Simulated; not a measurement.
**NH3 (singlet): one geometry, many settings at scale of all distances = 1.326**

What do other methods and options give for NH3 (singlet) at this geometry, and how long do they take?

Program: an electronic-structure code, Gaussian basis. Level of theory: the settings change from run to run. These are calculated values, not measurements.

14 further runs of the same task are left out: 3 for a known fault of the program, 9 that didn't finish, 2 set aside as unsound or not needed.

**1. The geometry**

The geometry derives from a PBE0/def2-TZVP stationary point (not a proven minimum). All distances are scaled together.

4 atoms, charge 0, spin multiplicity 1.

Atoms are counted from 1 here; the program's logs count them from 0.

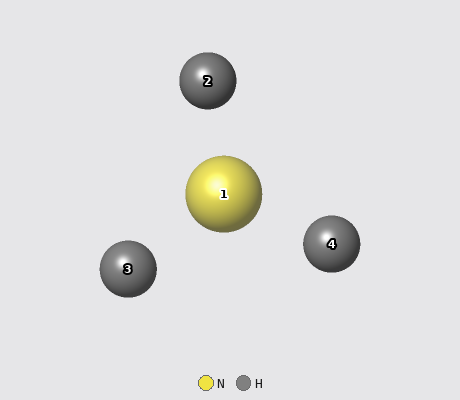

The structure; nitrogen yellow, hydrogen grey; atoms are numbered from 1 in the order of the file.

**2. CASSCF(6,6)/6-31++G****

Input file in.yaml:

```yaml
crystal:
  periodic: [false, false, false]
  atoms:
    - {symbol: N, position_ang: [0.000459, -0.000094, -0.088416]}
    - {symbol: H, position_ang: [1.244495, 0.017176, 0.416010]}
    - {symbol: H, position_ang: [-0.639928, 1.071687, 0.405100]}
    - {symbol: H, position_ang: [-0.610947, -1.087553, 0.407552]}
basis:
  gaussian: {orbitals: "6-31++G**"}
correlation: {active_space: {window: {electrons: 6, orbitals: 6}}}
scf: {lower_state_search: full}
```

Started as:

```sh
$ dft run in.yaml --threads 1 --pin off --events-out ev --progress --plain --max-ram 2393MiB
```

Output:

```text
Functional definition: HF
  name "HF"
  cite "Fock, Z. Phys. 61, 126 (1930) doi:10.1007/BF01340294"
  parent pbe
  exchange = exact_x
  correlation = 0
350 factors; integrals over basis functions are off by at most 6.6e-4 eV
mean field evaluation 1: about -1523.1732 eV, gradient 2.5e1 eV
mean field evaluation 2: about -1523.1730 eV, gradient 2.5e1 eV
mean field evaluation 4: about -1524.7404 eV, gradient 1.7e0 eV
mean field evaluation 8: about -1524.7596 eV, gradient 5.7e-2 eV
mean field -1524.75964499 eV, -56.0338834340 hartree, gradient 2.5e-6 eV, S^2 0.000000; 0 other end points of the search recorded, 0 dependent functions left out
reference -1524.75964499 eV, -56.0338834340 hartree; 5, 5 occupied and 32, 32 virtual orbitals, 350 factors
state -1527.89252662 eV, -56.1490147107 hartree
Total energy: -1527.89252662 eV, -56.1490147107 hartree
```

Wall time 0.57 s (1 thread of Arm Neoverse V1, shared host).

From the report: 400 determinants; active occupations 1.94, 1.94, 1.94, 0.07, 0.06, 0.06.

**3. CISDT/6-31G**

Changes to in.yaml since step 2:

```diff
@@ -8,4 +8,3 @@
 basis:
-  gaussian: {orbitals: "6-31++G**"}
-correlation: {active_space: {window: {electrons: 6, orbitals: 6}}}
-scf: {lower_state_search: full}
+  gaussian: {orbitals: 6-31G}
+correlation: {active_space: {ras: {orbitals: [4, 0, 10], electrons: 8, max_holes: 3, max_particles: 3}, fixed_orbitals: true}}
```

The command is unchanged.

Output:

```text
Functional definition: HF
  name "HF"
  cite "Fock, Z. Phys. 61, 126 (1930) doi:10.1007/BF01340294"
  parent pbe
  exchange = exact_x
  correlation = 0
228 factors; integrals over basis functions are off by at most 2.6e-4 eV
mean field evaluation 1: about -1522.9013 eV, gradient 1.9e1 eV
mean field evaluation 2: about -1522.9006 eV, gradient 1.9e1 eV
mean field evaluation 4: about -1523.8826 eV, gradient 1.1e0 eV
mean field evaluation 8: about -1523.8933 eV, gradient 5.1e-4 eV
mean field -1523.89333329 eV, -56.0020470663 hartree, gradient 2.5e-6 eV, S^2 0.000000; 0 other end points of the search recorded, 0 dependent functions left out
reference -1523.89333329 eV, -56.0020470663 hartree; 5, 5 occupied and 10, 10 virtual orbitals, 228 factors
state -1528.29261262 eV, -56.1637175998 hartree
Total energy: -1528.29261262 eV, -56.1637175998 hartree
```

Wall time 0.33 s (1 thread of Arm Neoverse V1, shared host).

From the report: 12,447 determinants.

**4. CCSD(T) on RHF/6-31++G****

Changes to in.yaml since step 3:

```diff
@@ -8,3 +8,6 @@
 basis:
-  gaussian: {orbitals: 6-31G}
-correlation: {active_space: {ras: {orbitals: [4, 0, 10], electrons: 8, max_holes: 3, max_particles: 3}, fixed_orbitals: true}}
+  gaussian: {orbitals: "6-31++G**"}
+magnetization: {spin_polarized: false}
+correlation: {method: ccsd_t, electrons: outside_noble_gas}
+scf: {lower_state_search: off}
+output: {forces: true}
```

Launched as before.

Output:

```text
Functional definition: HF
  name "HF"
  cite "Fock, Z. Phys. 61, 126 (1930) doi:10.1007/BF01340294"
  parent pbe
  exchange = exact_x
  correlation = 0
these checks for a lower state are left out or cut short: starts, cluster_reference, orbital_swaps, neighbouring_geometries, increment
350 factors; integrals over basis functions are off by at most 6.6e-4 eV
mean field evaluation 1: about -1523.1732 eV, gradient 2.5e1 eV
mean field evaluation 2: about -1523.1730 eV, gradient 2.5e1 eV
mean field evaluation 4: about -1524.7404 eV, gradient 1.7e0 eV
mean field evaluation 8: about -1524.7596 eV, gradient 5.7e-2 eV
mean field -1524.75964499 eV, -56.0338834340 hartree, gradient 2.5e-6 eV, S^2 0.000000; 0 other end points of the search recorded, 0 dependent functions left out
1 core orbitals not correlated: weight in the atoms' cores, before any rotation towards them, 1.000 or more for the frozen orbitals, at most 0.000 for the correlated occupied ones
reference -1524.75964499 eV, -56.0338834340 hartree; 4, 4 occupied and 32, 32 virtual orbitals, 350 factors
second order -5.90100711 eV of doubles, -0.00000000 eV of singles
cycle   1  -6.01332501 eV  change   -1.1e-1 eV  update   7.3e-2
cycle   2  -6.27858314 eV  change   -2.7e-1 eV  update   2.9e-2
cycle   3  -6.37285066 eV  change   -9.4e-2 eV  update   1.4e-2
cycle   4  -6.37683242 eV  change   -4.0e-3 eV  update   4.7e-3
cycle   5  -6.38065101 eV  change   -3.8e-3 eV  update   2.5e-3
cycle   6  -6.38045610 eV  change    1.9e-4 eV  update   1.0e-3
cycle   7  -6.38016131 eV  change    2.9e-4 eV  update   3.8e-4
cycle   8  -6.38008857 eV  change    7.3e-5 eV  update   1.3e-4
cycle   9  -6.38001441 eV  change    7.4e-5 eV  update   3.8e-5
cycle  10  -6.37999808 eV  change    1.6e-5 eV  update   1.2e-5
cycle  11  -6.38000570 eV  change   -7.6e-6 eV  update   3.4e-6
perturbative correction -0.21094042 eV, -0.0077519174 hartree
the calculation of the forces begins
Total energy: -1531.35059110 eV, -56.2760962363 hartree
Atom 0 at     0.000459    -0.000094    -0.088416 Å, force    -0.019477     0.003998     3.751250 eV/Å
Atom 1 at     1.244495     0.017176     0.416010 Å, force    -5.016170    -0.068776    -1.276428 eV/Å
Atom 2 at    -0.639928     1.071687     0.405100 Å, force     2.576206    -4.317423    -1.232471 eV/Å
Atom 3 at    -0.610947    -1.087553     0.407552 Å, force     2.459441     4.382200    -1.242350 eV/Å
Dipole moment:    -0.001544     0.000317     0.297379 e Å
Checks for a lower state left out: starts, cluster_reference, orbital_swaps, neighbouring_geometries, increment
```

It took 0.48 s on 1 thread of Arm Neoverse V1, shared host.

From the report: correlation -6.5909 eV; T1 0.017; largest double amplitude 0.05.

**5. CCSDT on UHF/6-31++G****

Changes to in.yaml since step 4:

```diff
@@ -9,5 +9,4 @@
   gaussian: {orbitals: "6-31++G**"}
-magnetization: {spin_polarized: false}
-correlation: {method: ccsd_t, electrons: outside_noble_gas}
-scf: {lower_state_search: off}
-output: {forces: true}
+magnetization: {spin_polarized: true, initial_magnetization: 0}
+hamiltonian: {pseudopotentials: {relativity: none}}
+correlation: {method: ccsdt, electrons: outside_noble_gas}
```

Same command.

Output:

```text
Functional definition: HF
  name "HF"
  cite "Fock, Z. Phys. 61, 126 (1930) doi:10.1007/BF01340294"
  parent pbe
  exchange = exact_x
  correlation = 0
654 factors; integrals over basis functions are off by at most 1.2e-7 eV
mean field evaluation 1: about -1523.1732 eV, gradient 1.8e1 eV
mean field evaluation 2: about -1523.1730 eV, gradient 1.8e1 eV
mean field evaluation 4: about -1524.7404 eV, gradient 1.2e0 eV
mean field evaluation 8: about -1524.7597 eV, gradient 2.2e-3 eV
mean field evaluation 16: about -1524.7598 eV, gradient 4.1e-2 eV
mean field evaluation 32: about -1524.7597 eV, gradient 3.2e-6 eV
mean field -1524.75965639 eV, -56.0338838530 hartree, gradient 3.2e-6 eV, S^2 0.000000; 3 other end points of the search recorded, 0 dependent functions left out
1 core orbitals not correlated: weight in the atoms' cores, before any rotation towards them, 1.000 or more for the frozen orbitals, at most 0.000 for the correlated occupied ones
reference -1524.75965639 eV, -56.0338838530 hartree; 4, 4 occupied and 32, 32 virtual orbitals, 654 factors
second order -5.90105131 eV of doubles, -0.00000000 eV of singles
cycle   1  -6.01335047 eV  change   -1.1e-1 eV  update   8.3e-2
cycle   2  -6.37087161 eV  change   -3.6e-1 eV  update   4.2e-2
cycle   3  -6.61313617 eV  change   -2.4e-1 eV  update   2.1e-2
cycle   4  -6.59953664 eV  change    1.4e-2 eV  update   7.0e-3
cycle   5  -6.59737918 eV  change    2.2e-3 eV  update   4.7e-3
cycle   6  -6.60150018 eV  change   -4.1e-3 eV  update   2.0e-3
cycle   7  -6.60373510 eV  change   -2.2e-3 eV  update   1.1e-3
cycle   8  -6.60372393 eV  change    1.1e-5 eV  update   3.9e-4
cycle   9  -6.60322896 eV  change    4.9e-4 eV  update   1.7e-4
cycle  10  -6.60324276 eV  change   -1.4e-5 eV  update   6.0e-5
cycle  11  -6.60323682 eV  change    5.9e-6 eV  update   2.3e-5
cycle  12  -6.60323345 eV  change    3.4e-6 eV  update   1.2e-5
cycle  13  -6.60324311 eV  change   -9.7e-6 eV  update   4.3e-6
cycle  14  -6.60324108 eV  change    2.0e-6 eV  update   1.7e-6
cycle  15  -6.60324134 eV  change   -2.6e-7 eV  update   8.1e-7
cycle  16  -6.60324243 eV  change   -1.1e-6 eV  update   3.9e-7
cycle  17  -6.60324268 eV  change   -2.5e-7 eV  update   1.9e-7
Total energy: -1531.36289907 eV, -56.2765485456 hartree
```

Wall time 4.2 s (1 thread of Arm Neoverse V1, shared host).

From the report: ⟨S²⟩ of the determinant 0.000 (pure singlet: 0.00); correlation -6.6032 eV; T1 0.018; largest double amplitude 0.05.

**6. The runs in one table**

Where basis and cores are those of an earlier FCI/6-31G run (-1528.6410 eV), and the state is the same kind, the miss against it is given.

```csv
level,correlated,functions,energy (eV),from FCI (meV),time
"CASSCF(6,6)/6-31++G**",,37,-1527.8925,,0.57 s
CISDT/6-31G,outside noble gas,15,-1528.2926,348.4,0.33 s
CCSD(T) on RHF/6-31++G**,outside noble gas,37,-1531.3506,,0.48 s
CCSDT on UHF/6-31++G**,outside noble gas,37,-1531.3629,,4.2 s
```

**7. Results**

```
quantity                          value
    runs                              4
quickest            CISDT/6-31G, 0.33 s
 slowest  CCSDT on UHF/6-31++G**, 4.2 s
```

In words: Total energies in different bases, with other cores or another treatment of relativity can't be set against each other. CCSDT on UHF/6-31++G** took 13 times as long as CISDT/6-31G; the jobs differ in more than the method.
